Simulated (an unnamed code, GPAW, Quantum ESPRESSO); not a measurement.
# Mg2Ge: valence-band photoemission, part 2 of 8

Aim: the valence spectrum of Mg2Ge from He I to hard X-rays, and which orbitals make each feature.

unnamed code, Quantum ESPRESSO 7.5 and GPAW 26.7.0; DFT, PBE, plane-wave PAW, default files, scalar-relativistic (the session's first sound run).

So far: Set-up; Self-consistent run, DOS and bands.

The database entry behind the starting cell differs from later determinations by our own check (0.1 to 0.3 % short, probably kX units), so it need not match the best structure at ambient conditions.

### Step 3. With spin–orbit coupling

This step: DFT, PBE, plane-wave PAW, default files, with spin-orbit coupling (unnamed code).

Spin–orbit coupling splits and shifts levels of heavy atoms, so the bands are solved again with spinors.

input.yaml

```yaml
crystal:
  lattice:
    - [0.0, 3.189, 3.189]
    - [3.189, 0.0, 3.189]
    - [3.189, 3.189, 0.0]
  atoms:
    - { symbol: Ge, position: [0.0, 0.0, 0.0] }
    - { symbol: Mg, position: [0.75, 0.75, 0.75] }
    - { symbol: Mg, position: [0.25, 0.25, 0.25] }
kpoints:
  mp_grid: { grid: [10, 10, 10] }
  band_path:
    path:
      - [[0.0, 0.0, 0.0], [0.5, 0.0, 0.5], [0.625, 0.25, 0.625]]
      - [[0.375, 0.375, 0.75], [0.0, 0.0, 0.0], [0.5, 0.5, 0.5], [0.5, 0.25, 0.75], [0.5, 0.0, 0.5]]
    npoints: 15
scf:
  occupations: { method: fermi_dirac, width: 0.05 }
  n_extra_bands: 20
hamiltonian:
  xc: pbe
  pseudopotentials: { kind: paw_fr }
output:
  forces: true
  stress: true
  dos:
    projected: true
    de: 0.05
    e_range: [-30, 12]
    nscf_kmesh: { grid: [18, 18, 18] }
    method: { smearing: { sigma: 0.08, scheme: gaussian } }
  fatbands: true
magnetization:
  noncollinear: true
  spin_orbit: true
```

Run with:

```sh
dft run input.yaml --threads 4 --pin off --max-ram 8192MiB --backend cpu --events-out ev --progress --plain --runs-dir out
```

Numbers of over 12 decimals in the logs are rounded to 6 here.

Output:

```text
[...]
non-collinear run that drives no moment, with spin-orbit: no starting moment large enough to seed its density (crystal.atoms[].spin), no starting occupations that ask for one, no magnetisation constraint and no magnetic field, so the semilocal B_xc is pinned to zero
Crystal: 3 atoms, lattice volume = 64.862 Å³
Basis set: ecut = 420 eV, 1243 PW (Γ), exchange–correlation on 64×64×64 points (8 copies of the dense FFT grid, shifted against one another)
Bands: 54, of which v1, the nominal top of the filled ones, is band 34 counted from 1 (33 counted from 0)
Symmetry: 48 space group operations + 48 with time reversal
[...]
k-points: 47 of 1000
Projection manifold: j_resolved (fully-relativistic pseudo-atomic orbitals)
[...]
SCF iter   1: F=—  HF=-8143.667150 eV  |F-HF|=—  |Δ(HF+E_count)|=         —  Δρ=3.28e-2  dr2=5.48e-1  dr2_m=0.00e0 (ungated)  ethr=3.10e-3  |M|=0.00e0 ∫|m|=0.00e0 μB  |m|>n=0.0e0 m-floor=0.0e0 τ_xc=0.0e0  β_m=0.30  ⟨swp⟩=7.0  Hψ=6361  notcnv=0  defer=262
[...]
SCF iter   7: F=-8143.592763 eV  HF=-8143.592763 eV  |F-HF|=1.37e-9  |Δ(HF+E_count)|=   1.34e-8  Δρ=2.17e-6  dr2=1.19e-9  dr2_m=0.00e0 (ungated)  ethr=2.94e-10  |M|=0.00e0 ∫|m|=0.00e0 μB  |m|>n=0.0e0 m-floor=0.0e0 τ_xc=0.0e0  ⟨swp⟩=10.3  Hψ=6434  notcnv=0
SCF 1 converged in 7 iterations: F = -8143.592763 eV  dr2 = 1.19e-9
[...]
NSCF: frozen V_eff on 92 k-points
[...]
SCF converged after 7 iterations
Magnetization: |M| = 0.0000 μB,  M = (+0.0000, +0.0000, +0.0000) μB
Absolute magnetization: 0.0000 μB (∫|m|)
  site 0: m = (+0.0000, +0.0000, +0.0000) μB, |m| = 0.0000 μB  (R = 1.14 Å)
  site 1: m = (+0.0000, +0.0000, +0.0000) μB, |m| = 0.0000 μB  (R = 1.14 Å)
  site 2: m = (+0.0000, +0.0000, +0.0000) μB, |m| = 0.0000 μB  (R = 1.14 Å)
Free energy (F): -8143.592763 eV
[...]
Internal energy: -8143.592068 eV  (E = F + TS)
E sigma→0 (E₀):  -8143.592416 eV
Entropy (-TS):   -0.000695 eV (-0.232 meV/atom)
Fermi energy:    7.042125 eV
[...]
--- Stress (GPa, compression-positive) ---
        1.048243       0.000000       0.000000
       -0.000000       1.048243       0.000000
        0.000000       0.000000       1.048243
  P = ⅓ Tr σ = 1.0482 GPa (10.482 kbar)
--- Band table (eV; the first three rows and the last of 47) ---
  k-point 0: bands = [... 30 lower, 6.9872, 6.9872, 6.9872, 6.9872, 7.9857, 7.9857, 9.7481, 9.7481, ... 16 higher]
  k-point 1: bands = [... 30 lower, 6.7589, 6.7589, 6.8793, 6.8793, 8.5394, 8.5394, 9.9412, 9.9412, ... 16 higher]
  k-point 2: bands = [... 30 lower, 6.5343, 6.5343, 6.6515, 6.6515, 8.4842, 8.4842, 10.2118, 10.2118, ... 16 higher]
  k-point 46: bands = [... 30 lower, 3.6067, 3.6067, 4.2730, 4.2730, 9.1629, 9.1629, 9.8006, 9.8006, ... 16 higher]
```

Elapsed: 1.7 min, on 4 threads of Arm Neoverse N1, shared host; peak memory 0.95 GiB; 6.7 min of CPU time.

This step gave:

- free energy: -8143.5928 eV
- energy at zero smearing: -8143.5924 eV
- smearing term TS: 6.95e-4 eV
- Fermi energy: 7.042 eV
- pressure: 1.048 GPa
- gap on the k-mesh: 0.08460 eV
- gap on the path: 0.0846 eV
- least direct gap on the path: 0.9985 eV

Electronic bands along the path, in eV, zero at the valence-band maximum; v1 is the highest filled band, c1 the lowest empty one:

```tsv
point	v4	v3	v2	v1	c1	c2	c3	c4
Γ	0.00	0.00	0.00	0.00	1.00	1.00	2.76	2.76
X	-2.11	-2.11	-2.04	-2.04	0.09	0.09	0.50	0.50
U	-3.57	-3.57	-1.74	-1.74	0.66	0.66	3.07	3.07
jump to K	-3.57	-3.57	-1.74	-1.74	0.66	0.66	3.07	3.07
Γ	0.00	0.00	0.00	0.00	1.00	1.00	2.76	2.76
L	-0.85	-0.85	-0.74	-0.74	0.96	0.96	2.70	2.70
W	-3.71	-3.71	-2.76	-2.76	2.71	2.71	3.68	3.68
X	-2.11	-2.11	-2.04	-2.04	0.09	0.09	0.50	0.50
```

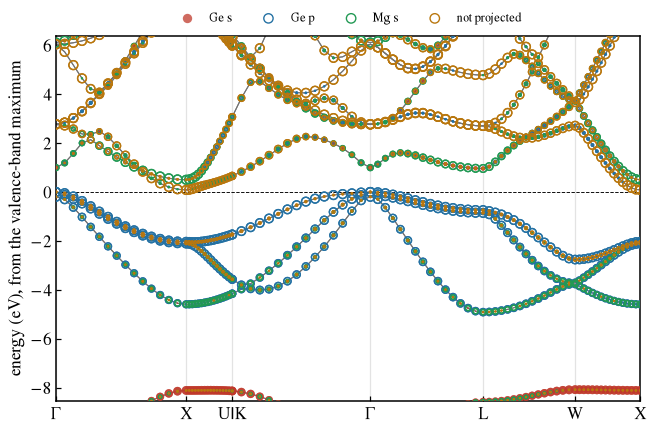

Electronic bands along the path; dots are coloured as in the legend, and their area grows with the weight.

Simulated valence spectra by photon energy, shown to 13 eV, since a deeper line would dwarf them at some energies; the 100 % can be that line's tail at the edge; this run's widths, added to any smearing of the DOS itself: Gaussian 0.3 eV, Lorentzian 0.2 eV plus 0.03 an eV of depth. Intensity against binding energy, zero at the valence-band maximum; values in % of the maximum within 13 eV:

```tsv
binding energy (eV)	21.2 eV	100 eV	1486.7 eV	5414.7 eV	8047.8 eV
0	13.6	7.98	8.58	3.94	2.97
2	96.7	46.0	60.5	29.8	23.0
4	70.4	50.0	53.5	29.4	24.1
6	2.26	7.99	4.13	2.55	2.34
8	2.26	60.4	59.6	59.6	59.7
10	1.08	17.4	10.1	8.30	8.12
12	-	12.8	3.28	1.22	1.08
```

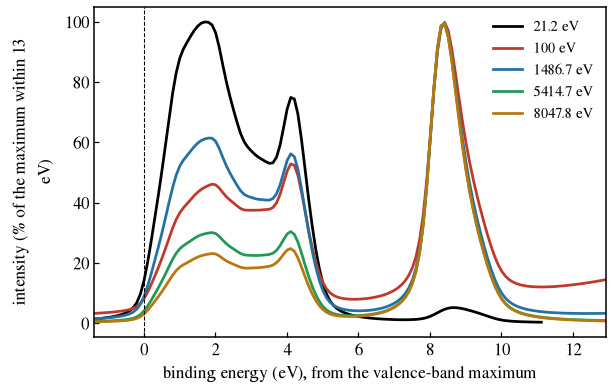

Intensity against binding energy.

Spectra as before, but with a recipe of its own (widths, and in some runs the light), which changes peak heights and what is resolved: Gaussian 0.3 eV, Lorentzian 0.2 eV plus 0.03 times the binding energy, unpolarised light, analyser at 60°, Fermi edge at 300 K; some photon energies differ too.

The two runs compared:

```tsv
quantity	this run	base run	difference
gap on the path (eV)	0.0846	0.1483	-0.0637
least direct gap on the path (eV)	0.9985	1.0613	-0.0628
gap on the k-mesh (eV)	0.084602	0.14826	-0.0637
```

One result that differs is the gap on the path, 0.0846 eV against 0.148 eV.

### Step 4. Another volume

This step: DFT, PBE, plane-wave PAW, default files, scalar-relativistic (unnamed code).

A changed volume shows how band widths and levels follow the bond length.

The cell differs from the one that the last finished run ended in (a 4.510 → 4.627 Å, b 4.510 → 4.627 Å, c 4.510 → 4.627 Å).

input.yaml

```yaml
crystal:
  lattice:
    - [0.0, 3.2718679764, 3.2718679764]
    - [3.2718679764, 0.0, 3.2718679764]
    - [3.2718679764, 3.2718679764, 0.0]
  atoms:
    - { symbol: Ge, position: [0.0, 0.0, 0.0] }
    - { symbol: Mg, position: [0.75, 0.75, 0.75] }
    - { symbol: Mg, position: [0.25, 0.25, 0.25] }
kpoints:
  mp_grid: { grid: [10, 10, 10] }
  band_path:
    path:
      - [[0.0, 0.0, 0.0], [0.5, 0.0, 0.5], [0.625, 0.25, 0.625]]
      - [[0.375, 0.375, 0.75], [0.0, 0.0, 0.0], [0.5, 0.5, 0.5], [0.5, 0.25, 0.75], [0.5, 0.0, 0.5]]
    npoints: 15
scf:
  occupations: { method: fermi_dirac, width: 0.05 }
  n_extra_bands: 10
hamiltonian:
  xc: pbe
  pseudopotentials: { kind: paw }
output:
  forces: true
  stress: true
  dos:
    projected: true
    de: 0.05
    e_range: [-30, 12]
    nscf_kmesh: { grid: [16, 16, 16] }
  fatbands: true
```

Output:

```text
[...]
Crystal: 3 atoms, lattice volume = 70.051 Å³
Basis set: ecut = 420 eV, 1363 PW (Γ), exchange–correlation on 64×64×64 points (8 copies of the dense FFT grid, shifted against one another)
Bands: 27, of which v1, the nominal top of the filled ones, is band 17 counted from 1 (16 counted from 0)
Symmetry: 48 space group operations
[...]
k-points: 47 of 1000
[...]
SCF iter   1: F=—  HF=-8143.392700 eV  |F-HF|=—  |Δ(HF+E_count)|=         —  Δρ=3.94e-3  dr2=3.03e-2  ethr=1.77e-3  ⟨swp⟩=6.1  Hψ=5858  notcnv=0  defer=8
[...]
SCF iter   6: F=-8143.384387 eV  HF=-8143.384387 eV  |F-HF|=1.98e-8  |Δ(HF+E_count)|=   2.92e-7  Δρ=3.89e-6  dr2=9.34e-9  ethr=2.94e-10  ⟨swp⟩=8.4  Hψ=5763  notcnv=0
SCF 1 converged in 6 iterations: F = -8143.384387 eV  dr2 = 9.34e-9
[...]
SCF converged after 6 iterations
Free energy (F): -8143.384387 eV
[...]
Internal energy: -8143.383868 eV  (E = F + TS)
E sigma→0 (E₀):  -8143.384128 eV
Entropy (-TS):   -0.000519 eV (-0.173 meV/atom)
Fermi energy:    6.353065 eV
[...]
--- Stress (GPa, compression-positive) ---
       -2.491779       0.000000       0.000000
        0.000000      -2.491779       0.000000
       -0.000000      -0.000000      -2.491779
  P = ⅓ Tr σ = -2.4918 GPa (-24.918 kbar)
--- Band table (eV; the first three rows and the last of 47) ---
  k-point 0: bands = [... 13 lower, -3.2112, 6.2241, 6.2241, 6.2241, 6.8642, 8.9013, 8.9013, 8.9013, ... 6 higher]
  k-point 1: bands = [... 13 lower, -3.1345, 5.1934, 6.1225, 6.1225, 7.4939, 9.0825, 9.0825, 9.0833, ... 6 higher]
  k-point 2: bands = [... 13 lower, -2.9147, 3.9110, 5.9068, 5.9068, 7.4714, 9.3531, 9.3531, 10.0370, ... 6 higher]
  k-point 46: bands = [... 13 lower, -1.6702, 2.4116, 3.0422, 3.7395, 8.4070, 8.8645, 10.3444, 10.6814, ... 6 higher]
```

The job ended after 8.4 s (4 threads; peak memory 0.46 GiB; 32 s of CPU time).

This step gave:

| Item | Value |
| --- | --- |
| free energy | -8143.3844 eV |
| energy at zero smearing | -8143.3841 eV |
| smearing term TS | 5.19e-4 eV |
| Fermi energy | 6.353 eV |
| pressure | -2.492 GPa |
| gap on the k-mesh | 0.2128 eV |
| share of occupied states in no projected shell | 0.0178 of the occupied states in the window |
| gap on the path | 0.2128 eV |
| least direct gap on the path | 0.6402 eV |

The electronic bands at the labelled points (eV, zero at the valence-band maximum; v1 is the highest filled band, c1 the lowest empty one):

```tsv
point	v4	v3	v2	v1	c1	c2	c3	c4
Γ	-9.44	0.00	0.00	0.00	0.64	2.68	2.68	2.68
X	-7.92	-4.34	-1.90	-1.90	0.21	0.40	7.48	7.48
U	-7.94	-3.93	-3.33	-1.59	0.67	2.94	5.67	5.84
jump to K	-7.94	-3.93	-3.33	-1.59	0.67	2.94	5.67	5.84
Γ	-9.44	0.00	0.00	0.00	0.64	2.68	2.68	2.68
L	-8.33	-4.61	-0.70	-0.70	0.71	2.68	2.68	4.66
W	-7.89	-3.52	-3.52	-2.53	2.73	3.50	3.52	3.52
X	-7.92	-4.34	-1.90	-1.90	0.21	0.40	7.48	7.48
```

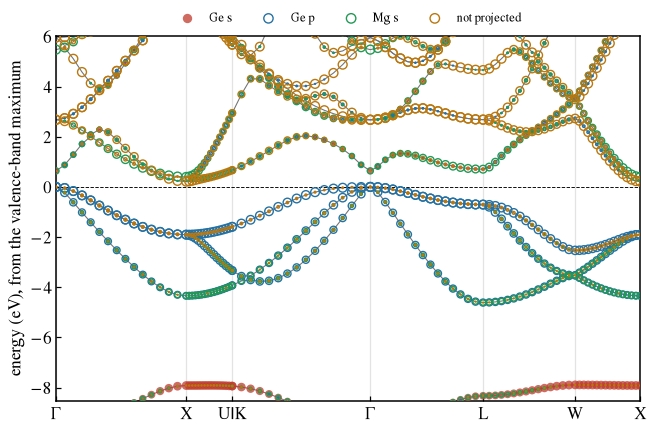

Electronic bands along the path; dots are coloured as in the legend, and their area grows with the weight.

Maxima picked by a test of local sharpness, so broad peaks and shoulders can be missing; peaks within 0.45 eV of a curve's cut are left out. Valence peaks, by row:

```tsv
photon energy (eV)	binding energy (eV)	height (% of the maximum within 13 eV)	main shell	its share (%)
21.2	8.414	4.116	Mg 3s	62.47
21.2	3.914	67.18	Ge 4p	92.35
21.2	1.564	100	Ge 4p	97.95
150	23.71	4965	Ge 3d	100
150	8.214	100	Ge 4s	67.42
150	3.914	68.92	Ge 4p	41.87
150	1.714	69.24	Ge 4p	64.89
1487	23.71	795.7	Ge 3d	99.98
1487	8.214	100	Ge 4s	90.27
1487	3.864	66.74	Ge 4p	66.57
1487	1.614	79.95	Ge 4p	87.53
8048	23.71	44.26	Ge 3d	99.71
8048	8.164	100	Ge 4s	97.44
8048	3.864	29.97	Ge 4p	51.25
8048	1.714	30.61	Ge 4p	78.1
```

Spectra as before, but with a recipe of its own (widths, and in some runs the light), which changes peak heights and what is resolved: Gaussian 0.3 eV, Lorentzian 0.2 eV plus 0.08 times the binding energy, unpolarised light, analyser at 60°, Fermi edge at 300 K; some photon energies differ too.

The two runs compared:

```tsv
quantity	this run	base run	difference
gap on the path (eV)	0.2128	0.1483	0.0645
least direct gap on the path (eV)	0.6402	1.0613	-0.421
gap on the k-mesh (eV)	0.21285	0.14826	0.0646
```

The two runs differ clearly in the least direct gap on the path: 0.640 eV against 1.06 eV.

[end of part 2 of 8]

[Logs are printed without paths, hosts, clocks, repeated set-up lines and the standing remarks that a program may print on its own settings, such as how far it seeks lower states.]

[Hosts, paths, dates, database ids (printed as entryN), source tags and the programs' standing remarks are cut or masked in the printed files.]

[Maps of the electrostatic potential energy from the unnamed code leave out the sawtooth potential of an applied field or a dipole correction, so their vacuum need not be flat; work functions include it.]

[Peak lists hold at most the 14 tallest peaks of each spectrum; further lines can be left out.]
